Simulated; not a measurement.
# From PBE to G0W0: Bi2Te2Pb4S5 (Unnamed), part 2 of 2

How far does one-shot GW move the PBE gap of Bi2Te2Pb4S5 (Unnamed)?

PBE, then G0W0 on it, plane waves, PAW. Known limits of the many-body steps: finite bands, screening cutoff and k mesh; no spin-orbit coupling in G0W0; band order with spin-orbit coupling not checked.

So far. Step 2 (The PBE band structure): Over mesh and path the gap is 0.407 eV, direct, at k = Γ.

## 3. One-shot GW

G0W0 replaces the xc potential by a self-energy built once from the orbitals of the start. Levels are corrected in the window of bands that the input names, at points of the mesh.

This step: G0W0 on PBE, plane waves, PAW; PAW set soft_1.

input.yaml

```yaml
crystal:
  lattice:
    - [2.12239, 1.2253624378, 23.81981]
    - [-2.12239, 1.2253624378, 23.81981]
    - [0.0, -2.4507248757, 23.81981]
  atoms:
    - { symbol: Bi, position: [0.54632, 0.54632, 0.54632] }
    - { symbol: Bi, position: [0.45368, 0.45368, 0.45368] }
    - { symbol: Te, position: [0.85456, 0.85456, 0.85456] }
    - { symbol: Te, position: [0.14544, 0.14544, 0.14544] }
    - { symbol: Pb, position: [0.92812, 0.92812, 0.92812] }
    - { symbol: Pb, position: [0.07188, 0.07188, 0.07188] }
    - { symbol: Pb, position: [0.3094, 0.3094, 0.3094] }
    - { symbol: Pb, position: [0.6906, 0.6906, 0.6906] }
    - { symbol: S, position: [0.23765, 0.23765, 0.23765] }
    - { symbol: S, position: [0.76235, 0.76235, 0.76235] }
    - { symbol: S, position: [0.61879, 0.61879, 0.61879] }
    - { symbol: S, position: [0.38121, 0.38121, 0.38121] }
    - { symbol: S, position: [0.0, 0.0, 0.0] }
kpoints:
  mp_grid: { grid: [4, 4, 4] }
hamiltonian:
  xc: pbe
  pseudopotentials: { kind: paw, paw: { folder: soft_1 } }
scf:
  occupations: { method: fixed }
gw:
  n_empty_bands: 844
  ecut_chi: 100.0
  qp_bands: [v4, c4]
  qp_kpoints: band_edges
  screening: { model: contour_deformation }
```

On the command line:

```bash
> dft run input.yaml --threads 2 --pin off --max-ram 92160MiB --backend cuda --events-out ev --progress --plain --runs-dir out --devices 1 --max-vram 13GiB
```

Numbers of over 12 decimals in the logs are rounded to 6 here.

What it wrote:

```text
GPUs: using 1 of 1 available (devices: 1).
[...]
GPU FFT provider: cuFFT
GPU libraries: cuBLAS 13.8.2, cuFFT 12.4.0, cuSOLVER 12.3.4
Crystal: 13 atoms, lattice volume = 371.689 Å³
Basis set: ecut = 420 eV, 7219 PW (Γ)
Bands: 89, of which v1, the nominal top of the filled ones, is band 74 counted from 1 (73 counted from 0)
Symmetry: 12 space group operations
[...]
k-points: 13 of 64
[...]
GPU buffer pool allocated for 4251528 grid points (all kernels)
[...]
SCF iter   1: F=—  HF=-90911.692652 eV  |F-HF|=—  |Δ(HF+E_count)|=         —  Δρ=2.71e-2  dr2=6.49e0  ethr=3.10e-3  ⟨swp⟩=5.0  Hψ=3996  notcnv=0  defer=148
[...]
SCF iter  11: F=-90910.045630 eV  HF=-90910.045629 eV  |F-HF|=2.16e-8  |Δ(HF+E_count)|=   5.10e-7  Δρ=2.83e-6  dr2=5.45e-8  ethr=6.76e-11  ⟨swp⟩=13.2  Hψ=6102  notcnv=0
SCF 1 converged in 11 iterations: F = -90910.045630 eV  dr2 = 5.45e-8
[...]
NSCF: frozen V_eff on 13 k-points
the band table was solved once the SCF had ended and its energy, with any forces and stress, was formed, with the checks that follow a solve (4673 applications of the Hamiltonian). They found nothing against the state; the energy, forces and stress were not computed again (output.eigenvalues in the input reference)
[...]
G₀W₀ screening: q 1/13
[... further progress lines ...]
[...]
SCF converged after 11 iterations
Free energy (F): -90910.045630 eV
[...]
Internal energy: -90910.045630 eV  (E = F + TS)
E sigma→0 (E₀):  -90910.045630 eV
Fermi energy:    8.343034 eV
[...]
--- Band table (eV; the first three rows and the last of 13) ---
  k-point 0: bands = [... 70 lower, 7.5500, 7.5861, 7.7930, 8.3430, 8.7509, 9.3934, 9.7636, 9.8858, ... 11 higher]
  k-point 1: bands = [... 70 lower, 7.2629, 7.4849, 7.6630, 7.8042, 9.6436, 9.7639, 10.3088, 10.4339, ... 11 higher]
  k-point 2: bands = [... 70 lower, 7.0543, 7.1074, 7.2454, 8.0365, 9.0786, 9.8637, 10.1808, 10.2819, ... 11 higher]
  k-point 12: bands = [... 70 lower, 7.5495, 7.5495, 8.0091, 8.1411, 9.0055, 9.1182, 9.8986, 9.9094, ... 11 higher]
--- G₀W₀: contour deformation, 8 samples at zero and on the imaginary axis and 1 off it, 64 q-points, 844 empty bands' worth ---
  eigenvalues of the whole cell's RPA ε∞ on this k-mesh (on a slab, of 1 + 4πα/V) = 17.1359, 17.1359, 21.4197; static W/v taken at q = 0 is 0.037659
  bands read: the sum over 918 bands ends inside a degenerate multiplet in 1 slot, whose members it reads at an even weight; the widest, k=7: bands 918 to 919 (counted from 1) at 1/2 each
  gw.qp_kpoints: band_edges: 10 of 13 stored k-points solved, in 1 pass; an edge of the gap read off the rows below is read off those points alone
    valence top: of the k-points left out ik 11 came nearest to being solved in a further pass, in band 74 (counted from 1, as in the quasiparticle table): it holds the edge there only if its correction is more favourable than any solved in that band by at least 0.610 eV; those differ by 0.049 eV
    conduction bottom: of the k-points left out ik 11 came nearest to being solved in a further pass, in band 75 (counted from 1, as in the quasiparticle table): it holds the edge there only if its correction is more favourable than any solved in that band by at least 1.037 eV; those differ by 0.092 eV
  `?` marks the rows in doubt; gw_qp.tsv's column doubts and the gw_qp event give each row's grounds
    ik  band        ε_KS         Σx   Σc(E_QP)       V_xc       Z   E_QP_lin       E_QP  E_QP is
     0    71      7.5500   -15.7120     1.2154   -14.0837  0.7538     7.1566     7.1371  root ?
     0    72      7.5861   -16.5119     1.0315   -15.2418  0.7199     7.3686     7.3475  root
     0    73      7.7930   -15.4681     0.7153   -14.5010  0.7475     7.5385     7.5411  root ?
     0    74      8.3430   -15.6113    -0.0130   -15.3946  0.7748     8.1190     8.1133  root
     0    75      8.7509    -9.1715    -2.5241   -11.6612  0.8029     8.7164     8.7166  root
     0    76      9.3934    -9.8637    -3.0996   -12.9673  0.7562     9.3974     9.3974  root
     0    77      9.7636    -9.5001    -3.3489   -12.8963  0.8232     9.8115     9.8109  root
     0    78      9.8858    -9.5478    -3.2872   -12.9160  0.7755     9.9666     9.9669  root
     1    71      7.2629   -16.0445     1.4556   -14.1767  0.7451     6.8839     6.8507  root ?
     1    72      7.4849   -16.7574     1.3191   -15.1397  0.7514     7.1971     7.1863  root ?
     1    73      7.6630   -16.6213     1.1265   -15.2236  0.7335     7.4093     7.3918  root ?
     1    74      7.8042   -15.8370     0.8681   -14.6976  0.7527     7.5278     7.5329  root ?
     1    75      9.6436    -9.7166    -3.1455   -12.9103  0.7741     9.6918     9.6918  root
     1    76      9.7639    -9.2641    -3.2517   -12.5556  0.7601     9.8037     9.8037  root
     1    77     10.3088    -9.0548    -3.4629   -12.5899  0.7733    10.3810    10.3811  root
     1    78     10.4339    -9.8705    -3.4246   -13.4072  0.7665    10.5457    10.5460  root
     2    71      7.0543   -16.4105     1.6740   -14.3248  0.7409     6.6762     6.6426  root ?
     2    72      7.1074   -15.6533     1.1857   -14.0550  0.7099     6.7935     6.6948  root ?
     2    73      7.2454   -15.8930     1.0817   -14.4984  0.7629     6.9568     6.9325  root ?
     2    74      8.0365   -16.2927     0.5903   -15.4581  0.7688     7.7976     7.7922  root
     2    75      9.0786    -8.7832    -2.9403   -11.7124  0.7991     9.0675     9.0675  root
     2    76      9.8637    -9.2169    -3.2907   -12.5262  0.7798     9.8823     9.8823  root
     2    77     10.1808    -9.4286    -3.3669   -12.8738  0.8193    10.2595    10.2591  root
     2    78     10.2819    -9.0472    -3.3955   -12.5437  0.7826    10.3828    10.3830  root
     3    71      7.2708   -16.1004     1.4680   -14.2210  0.7451     6.8929     6.8594  root ?
     3    72      7.4430   -16.0844     1.1245   -14.6592  0.7429     7.1624     7.1423  root ?
     3    73      7.5345   -16.6555     1.2873   -15.0845  0.7427     7.2569     7.2507  root ?
     3    74      7.9174   -16.4246     0.8956   -15.2603  0.7588     7.6544     7.6488  root
     3    75      9.5287    -9.1563    -3.1578   -12.3500  0.7877     9.5646     9.5646  root
     3    76      9.9271    -9.8960    -3.2648   -13.2180  0.7461     9.9839     9.9843  root
     3    77     10.2380    -9.0607    -3.4438   -12.5673  0.7701    10.3007    10.3007  root
     3    78     10.4217    -9.7421    -3.4368   -13.2888  0.7686    10.5313    10.5316  root
     6    71      6.8390   -16.7575     1.7859   -14.5597  0.7449     6.4868     6.4271  root ?
     6    72      7.0025   -16.1024     1.6167   -14.0720  0.7389     6.6191     6.5889  root ?
     6    73      7.4879   -15.3773     0.8095   -14.2370  0.7862     7.1864     7.1570  root ?
     6    74      7.9731   -16.3042     0.6592   -15.4096  0.7644     7.7407     7.7379  root
     6    75      9.2130    -8.8659    -3.0404   -11.8927  0.7851     9.1993     9.1993  root
     6    76      9.6269    -9.7074    -3.0873   -12.8235  0.8088     9.6565     9.6559  root
     6    77     10.2104    -8.9018    -3.2108   -12.1789  0.8086    10.2773    10.2768  root
     6    78     10.4393    -9.5162    -3.4176   -13.0332  0.7655    10.5387    10.5387  root
     7    71      7.5497   -15.7096     1.2149   -14.0819  0.7538     7.1564     7.1369  root ?
     7    72      7.5497   -15.7096     1.2149   -14.0819  0.7538     7.1564     7.1369  root ?
     7    73      7.8929   -15.6719     0.6397   -14.7967  0.7453     7.6619     7.6574  root ?
     7    74      8.2556   -14.9860    -0.0248   -14.7852  0.7702     8.0326     8.0300  root
     7    75      8.8525    -9.6884    -2.5274   -12.1780  0.7901     8.8146     8.8147  root
     7    76      9.2792    -9.9155    -3.0080   -12.9240  0.7492     9.2796     9.2796  root
     7    77      9.8387    -9.4735    -3.3997   -12.9196  0.7819     9.8848     9.8850  root
     7    78      9.8965    -9.5939    -3.2869   -12.9614  0.7738     9.9770     9.9771  root
     8    71      7.2595   -16.0077     1.4461   -14.1489  0.7453     6.8791     6.8468  root ?
     8    72      7.3901   -16.6451     1.3865   -14.9704  0.7435     7.0996     7.1020  root ?
     8    73      7.5806   -16.5292     1.1810   -15.0751  0.7353     7.3188     7.3075  root ?
     8    74      7.8848   -16.0038     0.8179   -14.9107  0.7594     7.6133     7.6096  root ?
     8    75      9.5496    -9.6342    -3.0939   -12.7769  0.7823     9.5983     9.5983  root
     8    76      9.8794    -9.2314    -3.3153   -12.5824  0.7586     9.9154     9.9151  root
     8    77     10.3656    -9.5300    -3.4906   -13.0998  0.7603    10.4446    10.4447  root
     8    78     10.4069    -9.7612    -3.4216   -13.2974  0.7696    10.5211    10.5214  root
     9    71      6.8509   -15.6718     1.3043   -13.9547  0.7329     6.5346     6.4382  root ?
     9    72      7.0320   -16.3007     1.6564   -14.2316  0.7400     6.6522     6.6193  root ?
     9    73      7.4180   -15.6755     0.9555   -14.4065  0.7705     7.1190     7.1045  root ?
     9    74      7.9994   -16.2017     0.5994   -15.3640  0.7661     7.7648     7.7612  root
     9    75      9.1468    -8.9402    -2.9618   -11.8899  0.7908     9.1346     9.1346  root
     9    76      9.7125    -9.3619    -3.1728   -12.5606  0.8025     9.7388     9.7384  root
     9    77     10.3322    -9.1282    -3.4095   -12.6397  0.7779    10.4340    10.4342  root
     9    78     10.3573    -9.2684    -3.2779   -12.6216  0.7838    10.4326    10.4326  root
    10    71      7.2677   -16.0692     1.4602   -14.1973  0.7452     6.8886     6.8560  root ?
    10    72      7.3134   -16.1164     1.2994   -14.5166  0.7360     7.0204     7.0131  root ?
    10    73      7.4889   -16.5436     1.2636   -15.0077  0.7401     7.2169     7.2166  root ?
    10    74      7.9605   -16.3952     0.8455   -15.2767  0.7628     7.6961     7.6876  root ?
    10    75      9.4799    -9.2415    -3.1157   -12.3973  0.7911     9.5199     9.5200  root
    10    76     10.0195    -9.6427    -3.3333   -13.0221  0.7562    10.0656    10.0656  root
    10    77     10.2363    -9.4953    -3.4361   -13.0046  0.7488    10.3105    10.3095  root
    10    78     10.3976    -9.6749    -3.4298   -13.2173  0.7711    10.5098    10.5102  root
    12    71      7.5495   -15.7072     1.2143   -14.0801  0.7538     7.1562     7.1366  root ?
    12    72      7.5495   -15.7072     1.2143   -14.0801  0.7538     7.1562     7.1366  root ?
    12    73      8.0091   -16.2159     0.5979   -15.4079  0.7423     7.8080     7.7989  root
    12    74      8.1411   -14.3120     0.0860   -13.9833  0.7625     7.8953     7.8985  root ?
    12    75      9.0055    -9.6017    -2.7644   -12.3231  0.7705     8.9627     8.9626  root
    12    76      9.1182   -10.1652    -2.8387   -13.0103  0.7513     9.1246     9.1246  root
    12    77      9.8986    -9.4415    -3.4398   -12.9287  0.7684     9.9458     9.9459  root
    12    78      9.9094    -9.6609    -3.2851   -13.0260  0.7721     9.9893     9.9894  root
```

Run time: 12 min. Hardware: 1 × NVIDIA H100 80GB HBM3 (shared by 6 runs) with 2 threads of AMD EPYC 7R13 (Zen 3), shared host; peak memory 5.1 GiB.

Numbers from this step:

```yaml
bands_summed: 918
rpa_eps_infinity_on_this_mesh_eigenvalues: 17.14, 17.14, 21.42
plane_waves_in_the_screening_matrix: 831
q_points_in_the_mesh: 64
g0w0_gap_over_the_corrected_points: 0.6032 eV
k_of_the_valence_top: 0, 0, 0
k_of_the_conduction_bottom: 0, 0, 0
starting_gap_on_the_mesh: 0.4079 eV
z_at_the_valence_top: 0.7748
z_at_the_conduction_bottom: 0.8029
least_direct_g0w0_gap_over_the_corrected_points: 0.6032 eV
```

Over 10 of 13 irreducible mesh points the G0W0 gap is 0.603 eV, direct, at k = Γ. The PBE gap of this run on the mesh is 0.408 eV. The two states that bound the G0W0 gap lie that far apart at the start, so the correction of the gap is 0.603 − 0.408 = +0.195 eV. The start of this run differs from the step before in mesh (6×6×6 and 4×4×4). The program marks 32 of the 80 corrected levels as in doubt (Σc rises), neither edge state among them.

Labels follow the order of the start: v1 is the top filled band, c1 the lowest empty one; levels that stay degenerate share a row, the window can cut a multiplet, doubted levels are not marked in this list, bands outside the window were not corrected, and the list may be a part of the corrected levels. The levels before and after the correction (eV, zero at the valence-band top of each column):

```
           conduction bottom  valence top
Kohn-Sham               0.41         0.00
     G0W0               0.60         0.00
```

```
           level  occupation  energy (eV)
Kohn-Sham   Γ v4           2       -0.793
Kohn-Sham   Γ v3           2       -0.757
Kohn-Sham   Γ v2           2       -0.550
Kohn-Sham   Γ v1           2        0.000
Kohn-Sham   Γ c1           0        0.408
Kohn-Sham   Γ c2           0        1.050
Kohn-Sham   Γ c3           0        1.421
Kohn-Sham   Γ c4           0        1.543
     G0W0   Γ v4           2       -0.976
     G0W0   Γ v3           2       -0.766
     G0W0   Γ v2           2       -0.572
     G0W0   Γ v1           2        0.000
     G0W0   Γ c1           0        0.603
     G0W0   Γ c2           0        1.284
     G0W0   Γ c3           0        1.698
     G0W0   Γ c4           0        1.854
```

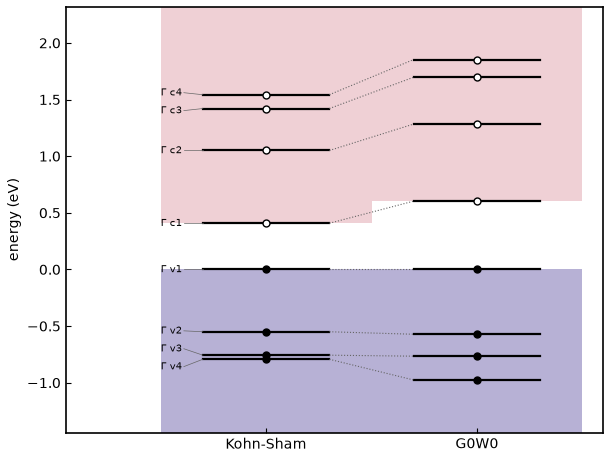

Levels before and after the correction. Shaded: valence and conduction bands. Filled marks are occupied levels, open marks empty ones.

The parts of the quasiparticle energy for the two states that bound the G0W0 gap, in eV on the run's own scale (QP = start + Σx + Σc − Vxc, with Σc at the quasiparticle energy):

```
             edge  k  band  start       Σx      Σc      Vxc      Z     QP
      valence top  Γ    74  8.343  −15.611  −0.013  −15.395  0.775  8.113
conduction bottom  Γ    75  8.751   −9.171  −2.524  −11.661  0.803  8.717
```

## 4. Side by side

Each gap is the least one over the points named; times are wall times on shared hosts, not benchmarks. A G0W0 time includes the run's own self-consistent start.

```
   level   mesh       files, cutoff  bands summed, screening                            points  gap (eV)  valence top  conduction bottom  least direct gap (eV)    time
     PBE  6×6×6  soft_1 PAW, 420 eV                        -                     mesh and path     0.407            Γ                  Γ                  0.407    12 s
G0W0@PBE  4×4×4  soft_1 PAW, 420 eV              918, 100 eV  10 of 13 irreducible mesh points     0.603            Γ                  Γ                  0.603  12 min
```

## 5. Outcome

```
PBE gap over mesh and path                         : 0.407 eV, direct, at k = Γ
G0W0@PBE gap over 10 of 13 irreducible mesh points : 0.603 eV, direct, at k = Γ
GW settings                                        : 4×4×4 mesh, 844 empty bands, screening to 100 eV, PAW set soft_1 files
known limits                                       : finite bands, screening cutoff and k mesh; no spin-orbit coupling in G0W0; band order with spin-orbit coupling not checked
```

What this shows: Over 10 of 13 irreducible mesh points the G0W0 gap is 0.603 eV, direct, at k = Γ. The PBE gap of this run on the mesh is 0.408 eV. The two states that bound the G0W0 gap lie that far apart at the start, so the correction of the gap is 0.603 − 0.408 = +0.195 eV. The valence state moves by 8.113 − 8.343 = −0.230 eV and the conduction state by 8.717 − 8.751 = −0.034 eV, on the run's own scale; how far single levels stand from their limit in bands is not shown. Both edges that PBE shows over mesh and path lie at k points where levels were corrected. Levels at other points were not corrected, so a lower G0W0 gap elsewhere in the zone is not ruled out. No second run with other bands and screening cutoff is shown, so the distance to the basis limit is not known. For the G0W0 step: the program marks 32 of the 80 corrected levels as in doubt (Σc rises), neither edge state among them. The G0W0 runs are scalar-relativistic; no run with spin-orbit coupling is shown, so its effect in this cell, which holds Bi, Pb and Te, is not known. With heavy atoms and a narrow start gap, spin-orbit coupling can change the order of the bands at the edges; the order was not checked, and the scalar-relativistic G0W0 gap may be a model value. No pair of G0W0 runs that differ in the mesh alone is shown (4×4×4 is a supercell whose nearest images lie 17 Å apart), so the error from the mesh is not known here. G0W0 is shown with one set of atomic data (soft_1 PAW), so the error from the files is not known here.

[Paths, hosts, dates, memory and timing lines, banners, echoed tables and standing remarks are left out of the program output.]

[Logs are printed without paths, hosts, clocks, repeated set-up lines and the standing remarks that a program may print on its own settings, such as how far it seeks lower states.]

[Runs of the session that timed out or met a known fault of the program may be left out.]

[Cells called generated may have been cut or substituted from an entry of the Crystallography Open Database or the Materials Project.]

[Hosts, paths, dates, database ids (printed as entryN), source tags and the programs' standing remarks are cut or masked in the printed files.]

[Where an RPA ε∞ is given, it is that of the G0W0 mesh and is not shown converged in it. Names of k-points follow the symmetry that the program found, which can be lower than the space group named. Band edges on a path are those of the sampled points; other points can move an edge, and change direct to indirect where valleys lie close.]

[Hybrid gaps are those of their k-mesh and are not shown converged in it.]
